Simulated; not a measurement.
# HfCrAgS4: which magnetic order is lowest, part 2 of 2

Wanted: the moments of HfCrAgS4 and the energy of each order that was tried.

Plane-wave spin-polarised DFT; first run at PBEsol with U = 3.5 eV on Cr d; each input names its own settings.

So far, largest site moment (μB): step 2 (start 1: ferro +) 2.97; step 3 (start 2: antiferro q=(0,1/2,1/2) +−) 2.93.

In doubt: couplings from runs with rigid moments are approximate, which bears on exchange couplings and what follows from them.

## 4. Start 3: antiferro q=(0,0,1/2) +−

Level of this step: PBEsol with U = 3.5 eV on Cr d; plane-wave spin-polarised DFT, collinear, default PAW files, self-consistent single point.

The density is converged from the given moments; the state reached depends on that start.

To compare like with like, the orbital state of the lowest run so far is carried over.

This order needs a doubled cell of 14 atoms.

This run holds the same structure in another cell (b 14.629 → 7.314 Å, c 7.394 → 12.197 Å, α 49.0 → 113.8°, β 57.6 → 113.8°).

Contents of input.yaml:

```yaml
crystal:
  lattice:
    - [7.0890798228, -1.8009185, 0.0]
    - [7.0890798228, 1.8009185, 0.0]
    - [-5.0808667794, 0.0, 11.0885389434]
  atoms:
    - { symbol: Hf, position: [0.753259, 0.753259, 0.3836425] }
    - { symbol: Hf, position: [0.753259, 0.753259, 0.8836425] }
    - { symbol: Cr, position: [0.246184, 0.246184, 0.1162615], spin: 3.0 }
    - { symbol: Cr, position: [0.246184, 0.246184, 0.6162615], spin: -3.0 }
    - { symbol: Ag, position: [0.501651, 0.501651, 0.25967] }
    - { symbol: Ag, position: [0.501651, 0.501651, 0.75967] }
    - { symbol: S, position: [0.638063, 0.638063, 0.49295] }
    - { symbol: S, position: [0.638063, 0.638063, 0.99295] }
    - { symbol: S, position: [0.366489, 0.366489, 0.0170945] }
    - { symbol: S, position: [0.366489, 0.366489, 0.5170945] }
    - { symbol: S, position: [0.14334, 0.14334, 0.2338395] }
    - { symbol: S, position: [0.14334, 0.14334, 0.7338395] }
    - { symbol: S, position: [0.851014, 0.851014, 0.246542] }
    - { symbol: S, position: [0.851014, 0.851014, 0.746542] }
magnetization:
  spin_polarized: true
kpoints:
  mp_grid: { grid: [8, 8, 2] }
hamiltonian:
  xc: pbesol
  hubbard:
    occupation_matrices:
      a1_more:
        matrix:
          - [0.979, 0.0326, 0.0, 0.0308, 0.0]
          - [0.0326, 0.7413, 0.0, -0.212, 0.0]
          - [0.0, 0.0, 0.6435, 0.0, 0.1977]
          - [0.0308, -0.212, 0.0, 0.7992, 0.0]
          - [0.0, 0.0, 0.1977, 0.0, 0.8641]
      a1_less:
        matrix:
          - [0.0656, -0.0115, 0.0, -0.0123, 0.0]
          - [-0.0115, 0.1647, 0.0, 0.0923, 0.0]
          - [0.0, 0.0, 0.2025, 0.0, -0.0782]
          - [-0.0123, 0.0923, 0.0, 0.1448, 0.0]
          - [0.0, 0.0, -0.0782, 0.0, 0.1168]
    sites:
      - { site: 2, l: d, u_eff: 3.5, starting_ns: [{ spin: up, occupation_matrix: a1_more }, { spin: down, occupation_matrix: a1_less }] }
      - { site: 3, l: d, u_eff: 3.5, starting_ns: [{ spin: up, occupation_matrix: a1_less }, { spin: down, occupation_matrix: a1_more }] }
    projectors: ortho-atomic
scf:
  occupations: { method: fermi_dirac, width: 0.1 }
  lower_state_search: "off"
checkpoint:
  write: ground.run
  compress: false
  write_wavefunctions: false
  write_every: 100000
```

On the command line:

```console
dft run input.yaml --threads 4 --pin off --max-ram 8192MiB --backend cpu --events-out ev --progress --plain --runs-dir out
```

Numbers of over 12 decimals in the logs are rounded to 6 here.

What it wrote:

```text
[...]
Crystal: 14 atoms, lattice volume = 283.132 Å³
Basis set: ecut = 420 eV, 5481 PW (Γ)
Bands: 104, of which v1, the nominal top of the filled ones, is band 83 counted from 1 (82 counted from 0)
Symmetry: 2 space group operations
[...]
k-points: 42 of 128 (time reversal used)
[...]
Starting moments: Σ|m| = 6 μB on 2 of 14 sites
[...]
Free energy (F): -60026.753524 eV
[...]
Internal energy: -60026.749534 eV  (E = F + TS)
E sigma→0 (E₀):  -60026.751529 eV
Entropy (-TS):   -0.003990 eV (-0.285 meV/atom)
Fermi energy:    9.763601 eV
[...]
--- Specified on-site occupations, and those of the state reported ---
  electrons in the specified blocks: 9.4430 specified, 9.4431 found
[...]
Occupation matrices written to <dir>
[key lines of the parts left out:]
SCF converged after 15 iterations
Magnetization: 0.0000 μB (83.0000 up, 83.0000 down)
```

Wall time 65 s (4 threads of Arm Neoverse V1, shared host); peak memory 2.2 GiB; 4.2 min of CPU time.

Site moment by atom:

```
atom  site moment (μB)
 Hf1              0.00
 Hf2              0.00
 Cr3              2.97
 Cr4             -2.97
 Ag5              0.00
 Ag6              0.00
  S7              0.08
  S8             -0.08
  S9             -0.04
 S10              0.04
 S11             -0.04
 S12              0.04
 S13             -0.10
 S14              0.10
```

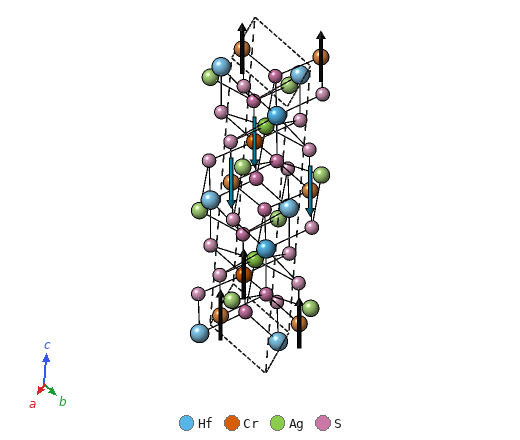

Site moment as arrows, the longest 2.97 μB. Up and down stand for the sign. Arrows give size and sign along the axis of quantisation, drawn up and down the page. The two directions have two colours. Some periodic images of atoms are drawn too.

The run ends antiferromagnetic, with moments up to 2.97 μB, 0.907 meV an atom below the first run in free energy.

## 5. Order 4, typed as antiferro q=(0,1/2,0) +−

To compare like with like, the orbital state of the lowest run so far is carried over.

The cell is doubled to 14 atoms to hold this order.

This run holds the same structure in another cell (b 7.314 → 14.629 Å, c 12.197 → 6.099 Å).

Contents of input.yaml:

```yaml
crystal:
  lattice:
    - [7.0890798228, -1.8009185, 0.0]
    - [14.1781596456, 3.601837, 0.0]
    - [-2.5404333897, 0.0, 5.5442694717]
  atoms:
    - { symbol: Hf, position: [0.753259, 0.3766295, 0.767285] }
    - { symbol: Hf, position: [0.753259, 0.8766295, 0.767285] }
    - { symbol: Cr, position: [0.246184, 0.123092, 0.232523], spin: 3.0 }
    - { symbol: Cr, position: [0.246184, 0.623092, 0.232523], spin: -3.0 }
    - { symbol: Ag, position: [0.501651, 0.2508255, 0.51934] }
    - { symbol: Ag, position: [0.501651, 0.7508255, 0.51934] }
    - { symbol: S, position: [0.638063, 0.3190315, 0.9859] }
    - { symbol: S, position: [0.638063, 0.8190315, 0.9859] }
    - { symbol: S, position: [0.366489, 0.1832445, 0.034189] }
    - { symbol: S, position: [0.366489, 0.6832445, 0.034189] }
    - { symbol: S, position: [0.14334, 0.07167, 0.467679] }
    - { symbol: S, position: [0.14334, 0.57167, 0.467679] }
    - { symbol: S, position: [0.851014, 0.425507, 0.493084] }
    - { symbol: S, position: [0.851014, 0.925507, 0.493084] }
magnetization:
  spin_polarized: true
kpoints:
  mp_grid: { grid: [8, 4, 4] }
hamiltonian:
  xc: pbesol
  hubbard:
    occupation_matrices:
      a1_more:
        matrix:
          - [0.9793, 0.0315, 0.0, 0.03, 0.0]
          - [0.0315, 0.7426, 0.0, -0.2114, 0.0]
          - [0.0, 0.0, 0.6432, 0.0, 0.1966]
          - [0.03, -0.2114, 0.0, 0.7998, 0.0]
          - [0.0, 0.0, 0.1966, 0.0, 0.8655]
      a1_less:
        matrix:
          - [0.0658, -0.0115, 0.0, -0.0126, 0.0]
          - [-0.0115, 0.1632, 0.0, 0.091, 0.0]
          - [0.0, 0.0, 0.2009, 0.0, -0.0771]
          - [-0.0126, 0.091, 0.0, 0.1434, 0.0]
          - [0.0, 0.0, -0.0771, 0.0, 0.1178]
    sites:
      - { site: 2, l: d, u_eff: 3.5, starting_ns: [{ spin: up, occupation_matrix: a1_more }, { spin: down, occupation_matrix: a1_less }] }
      - { site: 3, l: d, u_eff: 3.5, starting_ns: [{ spin: up, occupation_matrix: a1_less }, { spin: down, occupation_matrix: a1_more }] }
    projectors: ortho-atomic
scf:
  occupations: { method: fermi_dirac, width: 0.1 }
  lower_state_search: "off"
checkpoint:
  write: ground.run
  compress: false
  write_wavefunctions: false
  write_every: 100000
```

What it wrote:

```text
[...]
Crystal: 14 atoms, lattice volume = 283.132 Å³
Basis set: ecut = 420 eV, 5507 PW (Γ), FFT grids on a1, −2a1+a2, a3
Bands: 104, of which v1, the nominal top of the filled ones, is band 83 counted from 1 (82 counted from 0)
Symmetry: 1 space group operations
[...]
k-points: 68 of 128 (time reversal used)
[...]
Free energy (F): -60026.689046 eV
[...]
Internal energy: -60026.684563 eV  (E = F + TS)
E sigma→0 (E₀):  -60026.686805 eV
Entropy (-TS):   -0.004483 eV (-0.320 meV/atom)
Fermi energy:    9.755368 eV
[...]
--- Specified on-site occupations, and those of the state reported ---
  electrons in the specified blocks: 9.4430 specified, 9.4363 found
[...]
Occupation matrices written to <dir>
[key lines of the parts left out:]
SCF converged after 15 iterations
Magnetization: 0.0000 μB (83.0000 up, 83.0000 down)
```

The job ended after 1.7 min (4 threads; peak memory 3 GiB; 6.7 min of CPU time).

The run ends antiferromagnetic, with moments up to 2.94 μB, 3.70 meV an atom above the first run in free energy.

## 6. Start 5: ferro +

The same order again, its shells started from the orbital state of the lowest run.

Contents of input.yaml:

```yaml
crystal:
  lattice:
    - [7.0890798228, -1.8009185, 0.0]
    - [7.0890798228, 1.8009185, 0.0]
    - [-2.5404333897, 0.0, 5.5442694717]
  atoms:
    - { symbol: Hf, position: [0.753259, 0.753259, 0.767285] }
    - { symbol: Cr, position: [0.246184, 0.246184, 0.232523], spin: 3.0 }
    - { symbol: Ag, position: [0.501651, 0.501651, 0.51934] }
    - { symbol: S, position: [0.638063, 0.638063, 0.9859] }
    - { symbol: S, position: [0.366489, 0.366489, 0.034189] }
    - { symbol: S, position: [0.14334, 0.14334, 0.467679] }
    - { symbol: S, position: [0.851014, 0.851014, 0.493084] }
magnetization:
  spin_polarized: true
kpoints:
  mp_grid: { grid: [8, 8, 4] }
hamiltonian:
  xc: pbesol
  hubbard:
    occupation_matrices:
      a1_more:
        matrix:
          - [0.9793, 0.0315, 0.0, 0.03, 0.0]
          - [0.0315, 0.7426, 0.0, -0.2114, 0.0]
          - [0.0, 0.0, 0.6432, 0.0, 0.1966]
          - [0.03, -0.2114, 0.0, 0.7998, 0.0]
          - [0.0, 0.0, 0.1966, 0.0, 0.8655]
      a1_less:
        matrix:
          - [0.0658, -0.0115, 0.0, -0.0126, 0.0]
          - [-0.0115, 0.1632, 0.0, 0.091, 0.0]
          - [0.0, 0.0, 0.2009, 0.0, -0.0771]
          - [-0.0126, 0.091, 0.0, 0.1434, 0.0]
          - [0.0, 0.0, -0.0771, 0.0, 0.1178]
    sites:
      - { site: 1, l: d, u_eff: 3.5, starting_ns: [{ spin: up, occupation_matrix: a1_more }, { spin: down, occupation_matrix: a1_less }] }
    projectors: ortho-atomic
scf:
  occupations: { method: fermi_dirac, width: 0.1 }
  lower_state_search: "off"
checkpoint:
  write: ground.run
  compress: false
  write_wavefunctions: false
  write_every: 100000
```

What it wrote:

```text
[...]
Crystal: 7 atoms, lattice volume = 141.566 Å³
Basis set: ecut = 420 eV, 2731 PW (Γ), FFT grids on a1−a2, a2, a3
Bands: 52, of which v1, the nominal top of the filled ones, is band 42 counted from 1 (41 counted from 0)
Symmetry: 2 space group operations
[...]
k-points: 78 of 256 (time reversal used)
[...]
Starting moments: Σ|m| = 3 μB on 1 of 7 sites
[...]
Free energy (F): -30013.370414 eV
[...]
Internal energy: -30013.366532 eV  (E = F + TS)
E sigma→0 (E₀):  -30013.368473 eV
Entropy (-TS):   -0.003882 eV (-0.555 meV/atom)
Fermi energy:    9.678794 eV
[...]
--- Specified on-site occupations, and those of the state reported ---
  electrons in the specified blocks: 4.7215 specified, 4.7215 found
[...]
Occupation matrices written to <dir>
[key lines of the parts left out:]
SCF converged after 15 iterations
Magnetization: 3.0021 μB (43.0011 up, 39.9989 down)
```

Elapsed: 48 s, on 4 threads; peak memory 1.2 GiB.

The run ends ferromagnetic, with moments up to 2.97 μB.

It ends on the same state as the earlier run of this order.

## 7. Order 6, typed as antiferro q=(0,1/2,1/2) +−

The same order again, its shells started from the orbital state of the lowest run.

Contents of input.yaml:

```yaml
crystal:
  lattice:
    - [7.0890798228, -1.8009185, 0.0]
    - [14.1781596456, 3.601837, 0.0]
    - [4.5486464331, 1.8009185, 5.5442694717]
  atoms:
    - { symbol: Hf, position: [0.753259, 0.992987, 0.767285] }
    - { symbol: Hf, position: [0.753259, 0.492987, 0.767285] }
    - { symbol: Cr, position: [0.246184, 0.0068305, 0.232523], spin: 3.0 }
    - { symbol: Cr, position: [0.246184, 0.5068305, 0.232523], spin: -3.0 }
    - { symbol: Ag, position: [0.501651, 0.9911555, 0.51934] }
    - { symbol: Ag, position: [0.501651, 0.4911555, 0.51934] }
    - { symbol: S, position: [0.638063, 0.8260815, 0.9859] }
    - { symbol: S, position: [0.638063, 0.3260815, 0.9859] }
    - { symbol: S, position: [0.366489, 0.16615, 0.034189] }
    - { symbol: S, position: [0.366489, 0.66615, 0.034189] }
    - { symbol: S, position: [0.14334, 0.8378305, 0.467679] }
    - { symbol: S, position: [0.14334, 0.3378305, 0.467679] }
    - { symbol: S, position: [0.851014, 0.178965, 0.493084] }
    - { symbol: S, position: [0.851014, 0.678965, 0.493084] }
magnetization:
  spin_polarized: true
kpoints:
  mp_grid: { grid: [7, 4, 4] }
hamiltonian:
  xc: pbesol
  hubbard:
    occupation_matrices:
      a1_more:
        matrix:
          - [0.9793, 0.0315, 0.0, 0.03, 0.0]
          - [0.0315, 0.7426, 0.0, -0.2114, 0.0]
          - [0.0, 0.0, 0.6432, 0.0, 0.1966]
          - [0.03, -0.2114, 0.0, 0.7998, 0.0]
          - [0.0, 0.0, 0.1966, 0.0, 0.8655]
      a1_less:
        matrix:
          - [0.0658, -0.0115, 0.0, -0.0126, 0.0]
          - [-0.0115, 0.1632, 0.0, 0.091, 0.0]
          - [0.0, 0.0, 0.2009, 0.0, -0.0771]
          - [-0.0126, 0.091, 0.0, 0.1434, 0.0]
          - [0.0, 0.0, -0.0771, 0.0, 0.1178]
    sites:
      - { site: 2, l: d, u_eff: 3.5, starting_ns: [{ spin: up, occupation_matrix: a1_more }, { spin: down, occupation_matrix: a1_less }] }
      - { site: 3, l: d, u_eff: 3.5, starting_ns: [{ spin: up, occupation_matrix: a1_less }, { spin: down, occupation_matrix: a1_more }] }
    projectors: ortho-atomic
scf:
  occupations: { method: fermi_dirac, width: 0.1 }
  lower_state_search: "off"
checkpoint:
  write: ground.run
  compress: false
  write_wavefunctions: false
  write_every: 100000
```

What it wrote:

```text
[...]
Crystal: 14 atoms, lattice volume = 283.132 Å³
Basis set: ecut = 420 eV, 5509 PW (Γ), FFT grids on a1−a3, −a1+a2−a3, a1
Bands: 104, of which v1, the nominal top of the filled ones, is band 83 counted from 1 (82 counted from 0)
Symmetry: 1 space group operations
[...]
k-points: 58 of 112 (time reversal used)
[...]
Free energy (F): -60026.670978 eV
[...]
Internal energy: -60026.665049 eV  (E = F + TS)
E sigma→0 (E₀):  -60026.668014 eV
Entropy (-TS):   -0.005928 eV (-0.423 meV/atom)
Fermi energy:    9.710931 eV
[...]
--- Specified on-site occupations, and those of the state reported ---
  electrons in the specified blocks: 9.4430 specified, 9.4343 found
[...]
Occupation matrices written to <dir>
[key lines of the parts left out:]
SCF converged after 15 iterations
Magnetization: 0.0000 μB (83.0000 up, 83.0000 down)
```

Run time: 88 s. Hardware: 4 threads; peak memory 2.7 GiB.

The run ends antiferromagnetic, with moments up to 2.93 μB, 4.99 meV an atom above the first run in free energy.

It ends on the same state as the earlier run of this order.

## 8. The states side by side

Lowest of the starts tried; no proof of the ground state. The states reached:

```
               typed order        final state  order kept  energy over the lowest (meV an atom)  energy (meV a magnetic atom)  largest moment (μB)  net moment (μB a cell)  atoms
  antiferro q=(0,0,1/2) +-  antiferromagnetic         yes                                     0                             0                2.975                       0     14
                   ferro +      ferromagnetic         yes                                 0.907                         6.348                2.969                   3.002      7
  antiferro q=(0,1/2,0) +-  antiferromagnetic         yes                                 4.606                         32.24                2.944                       0     14
antiferro q=(0,1/2,1/2) +-  antiferromagnetic         yes                                 5.898                         41.29                2.933                       0     14
```

## 9. Do the couplings give these energies?

Couplings from a run on the lowest state (rigid moments), for some of the shells:

```
 pair  distance (Å)  mean J (meV)  range within the shell (meV)
Cr–Cr          3.60          7.36                             0
Cr–Cr          6.10         0.521                             0
Cr–Cr          7.08        -0.963                             0
Cr–Cr          7.20        -0.715                             0
Cr–Cr          7.31        0.0116                             0
Cr–Cr          7.39       -0.0761                             0
Cr–Cr          8.91       -0.0137                             0
Cr–Cr          8.98        -0.122                             0
```

With E = −Σ J e·e over ordered pairs, summed pair by pair out to 11.46 Å, the orders cost (meV a magnetic atom):

```
               typed order  self-consistent  from the couplings
  antiferro q=(0,0,1/2) +-              0.0                 0.0
                   ferro +              6.3                 7.2
  antiferro q=(0,1/2,0) +-             32.2                28.0
antiferro q=(0,1/2,1/2) +-             41.3                38.0
```

## 10. What came out

```
lowest state found                : antiferromagnetic (typed antiferro q=(0,0,1/2) +−)
largest site moment in that state : 2.97 μB
net moment a cell in that state   : 0 μB
next state                        : ferromagnetic, 6.35 meV a magnetic atom higher
```

**Reading.** Of the runs that finished, the antiferromagnetic state from the start «antiferro q=(0,0,1/2) +−» lies lowest, with moments up to 2.97 μB, 6.3 meV a magnetic atom below the next, a ferromagnetic state. The moments on Cr change by no more than 2 % between the orders, so they keep their size. The couplings rank the orders as the self-consistent runs do; the largest miss is 4.19 meV, on an order at 32.2 meV.

What this leaves open: The k meshes of the cells are not all equivalent, which blurs small differences. Only the starts of this study were tried; further patterns, canted and longer-period orders are not in the ranking. The cell is a computed entry of a database, at its computed volume; whether it is the phase that this substance takes at low temperature was not checked, so the results belong to this structure alone. The program's own search for lower states was off in the run that this rests on.

[Logs and program files are shortened in this print: banners, set-up blocks, solver, clock and traceback lines can be left out without a mark of their own.]

[Logs are printed without paths, hosts, clocks, repeated set-up lines and the standing remarks that a program may print on its own settings, such as how far it seeks lower states.]

[Hosts, paths, dates, database ids (printed as entryN), source tags and the programs' standing remarks are cut or masked in the printed files.]

[Where a cell is said to come from a database of computed structures, the database is the Materials Project.]
